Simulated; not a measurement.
# SnS2 (Berndtite-2T, P-3m1): phonons and vibrational spectra

Wanted: phonon frequencies of SnS2 (Berndtite-2T, P-3m1) and what follows from them.

Method: DFT PBEsol, scalar-relativistic, plane waves, PAW.

Experimental background.

For SnS2, trigonal CdI2-type (bulk crystal, 300 K), “Chemical bonding origin of the unexpected isotropic physical properties in thermoelectric Mg3Sb2 and related materials” (2018, pmc:6226478) quotes earlier work: lattice constant a 3.6456 ± 0.0004 Å [literature value quoted from an earlier work]; lattice constant c 5.8934 ± 0.0011 Å [literature value quoted from an earlier work].

“Low-Frequency Raman Spectroscopy of Few-Layer 2H-SnS2” (2018, arxiv:1807.02214) quotes from earlier work for SnS2, 2H-SnS2 (trigonal, CdI2 type) (bulk 2H-SnS2 from literature): Raman mode (Eg, bulk) 205.5 cm⁻¹ [literature value quoted in the introduction]; Raman mode (A1g, bulk) 315 cm⁻¹ [literature value quoted in the introduction].

This is a report of a sequence of runs, with most program output left out.

The database entry behind the starting cell differs from later determinations by our own check (c about 0.5 % short), so it need not match the best structure at ambient conditions.

### Step 1. The structure

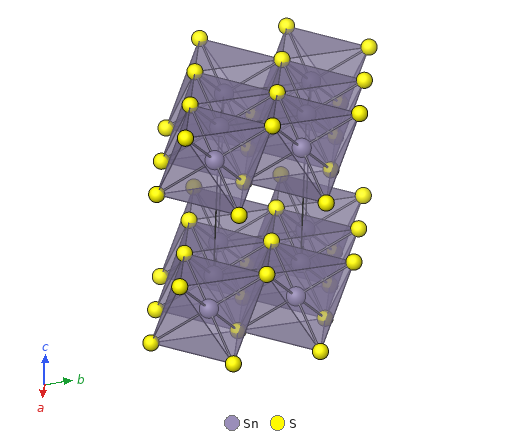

The cell as given, slightly off an axis (tin purple, sulfur yellow). 2×1×1 cells are drawn. Some periodic images of atoms are drawn too.

### Step 2. Bringing the structure to rest

Harmonic phonons are second derivatives at a point where the forces vanish, and they are wanted at zero stress, so atoms and cell are relaxed first.

File input.yaml:

```yaml
crystal:
  lattice:
    - [3.639, 0.0, 0.0]
    - [-1.8195, 3.1514664444, 0.0]
    - [0.0, 0.0, 5.868]
  atoms:
    - { symbol: Sn, position: [0.0, 0.0, 0.0] }
    - { symbol: S, position: [0.3333333333, 0.6666666667, 0.25] }
    - { symbol: S, position: [0.6666666667, 0.3333333333, 0.75] }
kpoints:
  mp_grid: { grid: [9, 9, 4] }
hamiltonian:
  xc: pbesol
scf:
  occupations: { method: gaussian, width: 0.02 }
output:
  forces: true
  stress: true
  eigenvalues: true
relax:
  adjacent_minimum: "off"
  f_tol: 0.005
  max_steps: 80
  cell: { stress_tol: 0.05 }
```

The run is started by

```
> dft run input.yaml --threads 4 --pin off --max-ram 14336MiB --backend cpu --events-out ev --progress --plain --runs-dir out
```

The job ended after 4.7 s (4 threads of Arm Neoverse V2, shared host; peak memory 0.39 GiB; 17 s of CPU time).

Step by step:

```tsv
step	energy less that of the first step (eV)	largest force component (eV/Å)	pressure (GPa)	volume (Å³)
1	0.0000	0.1006	1.16	67.30
2	-0.0035	0.0175	-0.35	69.28
3	-0.0046	0.0370	-0.12	69.13
4	-0.0050	0.0001	0.08	69.46
5	-0.0051	0.0039	0.05	69.83
6	-0.0051	0.0006	0.01	69.98
7*	-0.0059	0.0000	0.01	69.98
```

Relaxation steps marked * repeat the geometry before them on a plane-wave basis chosen anew for their cell, so energy and pressure can jump there.

Forces are held to the 12 operations that the run works with; a distortion that breaks them can't arise in this run.

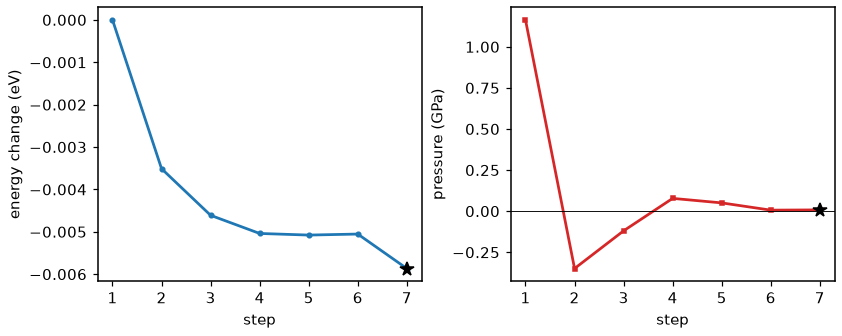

Energy and pressure along the relaxation. Stars mark steps on a basis chosen anew.

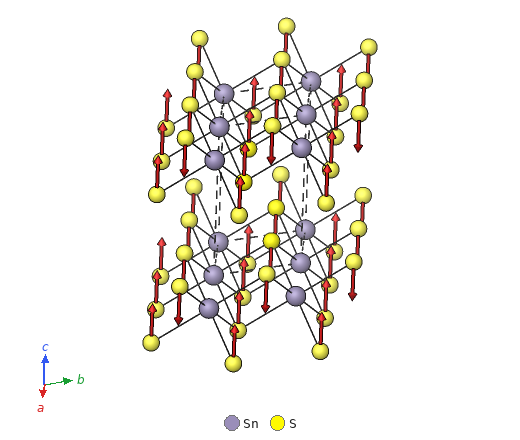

Displacements in the relaxation, exaggerated, measured against the changing cell; the longest in the cell stands for 0.04 Å. 2×1×1 cells are drawn. Some periodic images of atoms are drawn too.

```tsv
conventional cell, symmetrised	before	after	change
a (Å)	3.639	3.651	+0.3 %
b (Å)	3.639	3.651	+0.3 %
c (Å)	5.868	6.062	+3.3 %
volume (Å³/atom)	22.43	23.33	+4.0 %
```

The atoms that moved most (Å, as changes of fractional coordinates times the final cell):

```tsv
atom	dx	dy	dz	length
S2	0.000	0.000	-0.042	0.042
S3	0.000	0.000	0.042	0.042
```

The relaxed structure:

```xyz
3
Lattice="3.6511 0.0000 0.0000 -1.8255 3.1619 0.0000 0.0000 0.0000 6.0617" Properties=species:S:1:pos:R:3 pbc="T T T"
Sn    0.0000    0.0000    0.0000
S     0.0000    2.1080    1.4739
S     1.8255    1.0540    4.5878
```

This step gave:

| Item | Value |
| --- | --- |
| pressure | 0.007809 GPa |
| gap on the k-mesh | 1.464 eV |
| volume per atom | 23.33 Å³ |
| direct gap on mesh | 1.800 eV |

In this step the volume went from 22.43 to 23.33 Å³/atom.

### Step 3. Tight relaxation

Phonons need a cell at rest on their own settings, so the relaxation is repeated with tight tolerances on forces and stress, using the mesh and the filling of the phonon run that follows.

input.yaml, the sections that differ from step 2:

```yaml
crystal:
  lattice:
    - [3.6510812358, 0.0, 0.0]
    - [-1.8255406179, 3.1619291015, 0.0]
    - [0.0, 0.0, 6.0616989155]
  atoms:
    - { symbol: Sn, position: [0.0, 0.0, 0.0] }
    - { symbol: S, position: [0.3333333333, 0.6666666667, 0.243149399] }
    - { symbol: S, position: [0.6666666667, 0.3333333333, 0.756850601] }
scf:
  occupations: { method: fixed }
relax:
  adjacent_minimum: "off"
  f_tol: 0.001
  max_steps: 60
  cell: { stress_tol: 0.01 }
# kpoints, hamiltonian, output: as in step 2
```

Wall time 3.5 s (4 threads); peak memory 0.39 GiB.

Step by step:

```tsv
step	energy less that of the first step (eV)	largest force component (eV/Å)	pressure (GPa)	volume (Å³)
1	0.0000	0.0000	0.01	69.98
2	0.0000	0.0006	0.00	70.01
3	0.0000	0.0012	-0.01	70.08
4	0.0000	0.0005	0.00	70.07
5*	0.0000	0.0005	0.00	70.07
```

Relaxation steps marked * repeat the geometry before them on a plane-wave basis chosen anew for their cell, so energy and pressure can jump there.

The run keeps the 12 symmetry operations that it works with, so distortions that break them were not tested.

```tsv
conventional cell, symmetrised	before	after	change
a (Å)	3.651	3.651	-0.0 %
b (Å)	3.651	3.651	-0.0 %
c (Å)	6.062	6.070	+0.1 %
volume (Å³/atom)	23.33	23.36	+0.1 %
```

The relaxed structure:

```xyz
3
Lattice="3.6510 0.0000 0.0000 -1.8255 3.1618 0.0000 0.0000 0.0000 6.0699" Properties=species:S:1:pos:R:3 pbc="T T T"
Sn    0.0000    0.0000    0.0000
S     0.0000    2.1079    1.4739
S     1.8255    1.0539    4.5960
```

This step gave:

| Property | Result |
| --- | --- |
| pressure | 0.002496 GPa |
| gap on the k-mesh | 1.470 eV |
| volume per atom | 23.36 Å³ |

The largest force component left is 0.52 meV/Å and the pressure is 0.002 GPa, within the tolerances set. The cell now holds 23.36 Å³/atom.

### Step 4. Linear response at the zone centre

The zone centre comes first: it holds the modes that light can see, as far as symmetry allows. No field response is asked.

input.yaml, the sections that differ from step 3:

```yaml
crystal:
  lattice:
    - [3.6509775826, 0.0, 0.0]
    - [-1.8254887913, 3.1618393352, 0.0]
    - [0.0, 0.0, 6.0699048215]
  atoms:
    - { symbol: Sn, position: [0.0, 0.0, 0.0] }
    - { symbol: S, position: [0.3333333333, 0.6666666667, 0.2428275541] }
    - { symbol: S, position: [0.6666666667, 0.3333333333, 0.7571724459] }
output:
  eigenvalues: true
phonons:
  method: dfpt
# kpoints, hamiltonian, scf: as in step 3
# relax: removed
```

Run time: 11 s. Hardware: 4 threads; peak memory 0.65 GiB.

This step gave:

```
sum-rule residual before enforcement                    : 4.53e-4 eV/Å²
point group                                             : -3m
highest optical mode at the zone centre (no LO-TO term) : 339.2 cm⁻¹
lowest optical zone-centre mode                         : 200.1 cm⁻¹
```

Without the LO-TO term. Patterns of degenerate modes are one choice out of their space. The modes at Γ (shares of kinetic energy by element, %):

```tsv
mode	frequency (cm⁻¹)	symmetry	Sn %	S %
1	0.0	acoustic	65	35
2	0.0	acoustic	65	35
3	0.0	acoustic	65	35
4	200.1	Eg	0	100
5	200.1	Eg	0	100
6	203.9	Eu	35	65
7	203.9	Eu	35	65
8	303.9	A1g	0	100
9	339.2	A2u	35	65
```

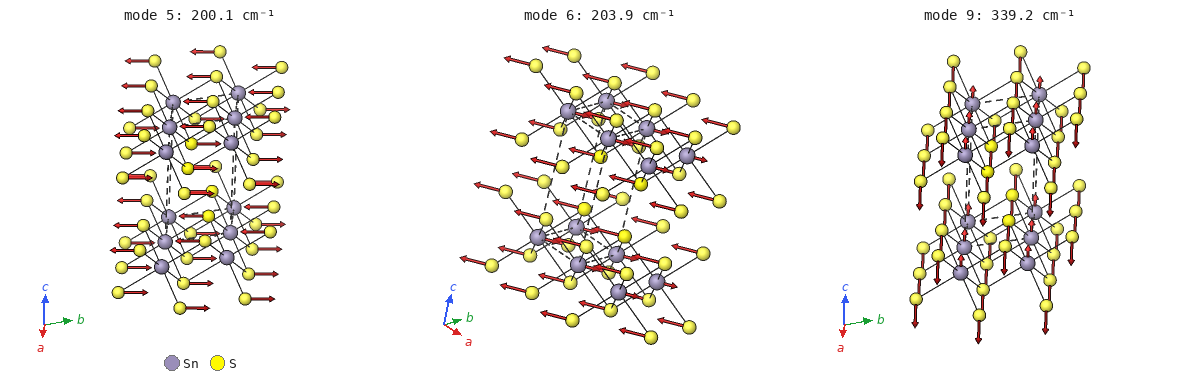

Displacement patterns of modes 5, 6 and 9 at Γ; arrows are exaggerated. 2×1×1 cells are drawn. Some periodic images of atoms are drawn too.

Before it was imposed, the acoustic sum rule was missed by 4.5e-4 eV/Å². Small misses are needed for a sound result but don't prove that mesh and cutoff are converged. The lowest optical mode is real, 200 cm⁻¹.

### Step 5. The dispersion

The mesh has a single point along some directions, so zone-edge points there are not solved. Linear response on a 3×3×1 q mesh gives force constants as far as a supercell of that size would.

input.yaml, as its differences from that of step 4:

```diff
@@ -19 +19,9 @@
   method: dfpt
+  qmesh: [3, 3, 1]
+  temperatures: { t_max: 1000, t_step: 50 }
+  qpath:
+    path:
+      - [[0.0, 0.0, 0.0], [0.5, 0.0, 0.0], [0.33333333, 0.33333333, 0.0], [0.0, 0.0, 0.0], [0.0, 0.0, 0.5], [0.5, 0.0, 0.5], [0.33333333, 0.33333333, 0.5], [0.0, 0.0, 0.5]]
+      - [[0.5, 0.0, 0.5], [0.5, 0.0, 0.0]]
+      - [[0.33333333, 0.33333333, 0.5], [0.33333333, 0.33333333, 0.0]]
+    npoints: 10
```

Run time: 45 s. Hardware: 4 threads; peak memory 0.81 GiB; 2.9 min of CPU time.

Numbers from this step:

- sum-rule residual before enforcement: 4.73e-5 eV/Å²
- lowest mode on the q mesh (acoustic modes at Γ apart): 56.69 cm⁻¹
- highest frequency at a solved wavevector (no LO-TO term at Γ): 339.2 cm⁻¹

Frequencies (cm⁻¹) solved at each irreducible wavevector; negative means imaginary. Frequencies by wavevector, by row:

```tsv
q in reciprocal lattice units	star	mode 1	mode 2	mode 3	mode 4	mode 5	mode 6	mode 7	mode 8	mode 9
0 0 0	1	0	0	0	200.1	200.1	203.9	203.9	303.9	339.2
0 0.3333 0	6	56.7	83.4	147.4	182.8	234.1	257.7	271.3	292.7	309.1
0.3333 0.3333 0	2	68.4	140.8	140.8	233.3	244.1	244.1	271.2	294.4	294.4
```

Symmetry leaves 3 wavevectors to solve. The lowest mode among them, the acoustic zeros apart, lies at q = (0, 0.333, 0) and is real, 56.7 cm⁻¹.

### Step 6. Results

```json
{
 "space group after relaxation (within 0.01 Å)": "P-3m1",
 "volume per atom": "23.4 Å³",
 "gap on the k-mesh": "1.47 eV",
 "highest optical mode at the zone centre (no LO-TO term)": "339 cm⁻¹",
 "lowest optical zone-centre mode": "200 cm⁻¹",
 "lowest mode on the q mesh (acoustic modes at Γ apart)": "56.7 cm⁻¹",
 "imaginary modes on the 3×3×1 q mesh": "none"
}
```

In words: The structure is a minimum as far as tested: no mode is imaginary at the 3 irreducible wavevectors of the 3×3×1 mesh, and the softest away from the acoustic zeros lies at 57 cm⁻¹. Without the field, the optical modes at Γ span 200 to 339 cm⁻¹. The highest mode in this list at Γ, 339.2 cm⁻¹, has its largest share on S (65 % of the kinetic energy). The q mesh is too sparse to interpolate, so only the solved wavevectors are given. Where the field response was not run the interpolation lacks the dipole term, so the LO-TO splitting is missing from branches, density of states and sums. Spin-orbit coupling is left out, which can matter for the heavy elements here. These are harmonic frequencies at zero temperature: anharmonic shifts, linewidths and thermal expansion are left out.

Comparison with the measured values:

```
                    quantity  measured     PBEsol, PAW
      lattice constant a (Å)    3.6456  3.651 (+0.1 %)
      lattice constant c (Å)    5.8934  6.070 (+3.0 %)
 Raman mode, Eg, bulk (cm⁻¹)     205.5    200 (-2.6 %)
Raman mode, A1g, bulk (cm⁻¹)       315    304 (-3.5 %)
```

Measured values from pmc:6226478 (2018) and arxiv:1807.02214 (2018).

How well it matches: The lattice constant a is off by +0.1 %: good agreement. The lattice constant c is off by +3.0 %: a clear miss. The Raman mode is off by -2.6 %: good agreement. The Raman mode is off by -3.5 %: fair agreement. The grades are ours: good and fair within 0.7 and 1.5 % for the lattice constant a, 0.8 and 2 % for the lattice constant c and 3 and 7 % for the Raman mode. For lattice constants and Raman mode the calculation has a static lattice, without zero-point motion or thermal expansion (measured at up to 300 K).

[Logs are printed without paths, hosts, clocks, repeated set-up lines and the standing remarks that a program may print on its own settings, such as how far it seeks lower states.]

[Hosts, paths, dates, database ids (printed as entryN), source tags and the programs' standing remarks are cut or masked in the printed files.]
